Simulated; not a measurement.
Two G0W0 runs on SnS2 (P-3m1).

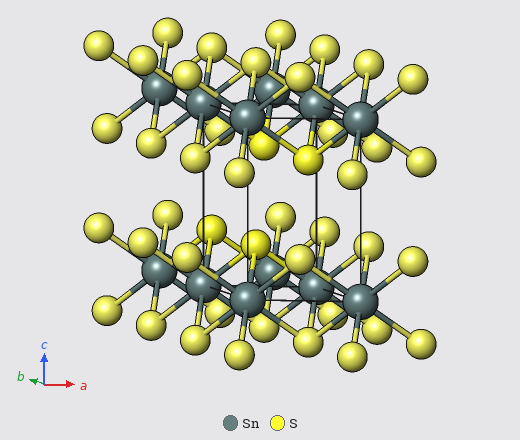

The structure (tin teal, sulfur yellow). 1×2×1 cells are drawn. Some periodic images of atoms are drawn too.

Symmetry: P-3m1, No. 164, trigonal system. The conventional cell has a = 3.646 Å, b = 3.646 Å, c = 5.893 Å, α = 90.00°, β = 90.00°, γ = 120.00°. Nearest to Sn lie 6 S at 2.58 Å. S has 3 Sn at 2.58 Å nearest. Farther neighbours and most contacts between anions are not listed.

```xyz
3
Lattice="3.6456 0.0000 0.0000 -1.8228 3.1572 0.0000 0.0000 0.0000 5.8934" Properties=species:S:1:pos:R:3 pbc="T T T"
Sn    0.0000    0.0000    0.0000
S     0.0000    2.1048    1.4866
S     1.8228    1.0524    4.4068
```

Geometry: measured lattice cell, ions relaxed with PBE; the structure entry is the Materials Project's. The runs that relaxed it are not among those shown. PAW set soft_2, made with PBE.

The first (start PBE, 6×6×4 mesh, 202 empty bands, screening to 120 eV; 1 × NVIDIA H100 80GB HBM3 (shared by 6 runs) with 3 threads of AMD EPYC 7R13 (Zen 3), shared host) gave, on its mesh: starting gap 1.45 eV, G0W0 gap 2.25 eV, RPA ε∞ (mean) 7.76, 32 s.

**Question.** The second changes mesh from 6×6×4 to 6×6×2. What does it give?

It gave: starting gap 1.47 eV, G0W0 gap 2.28 eV, RPA ε∞ (mean) 7.60, 12 s. The G0W0 gap moves by +0.03 eV, +0.02 eV from the start and +0.01 eV from the correction. Σc changes by +0.12 eV at the valence top and +0.02 eV at the conduction bottom, and Σx − Vxc between them by +0.10 eV.

Limits: not at the basis limit; no spin-orbit coupling; coarse k mesh.

[Paths, hosts, dates, memory and timing lines, banners, echoed tables and standing remarks are left out of the program output.]

[Logs are printed without paths, hosts, clocks, repeated set-up lines and the standing remarks that a program may print on its own settings, such as how far it seeks lower states.]

[Runs of the session that timed out or met a known fault of the program may be left out.]

[Cells called generated may have been cut or substituted from an entry of the Crystallography Open Database or the Materials Project.]

[Hosts, paths, dates, database ids (printed as entryN), source tags and the programs' standing remarks are cut or masked in the printed files.]
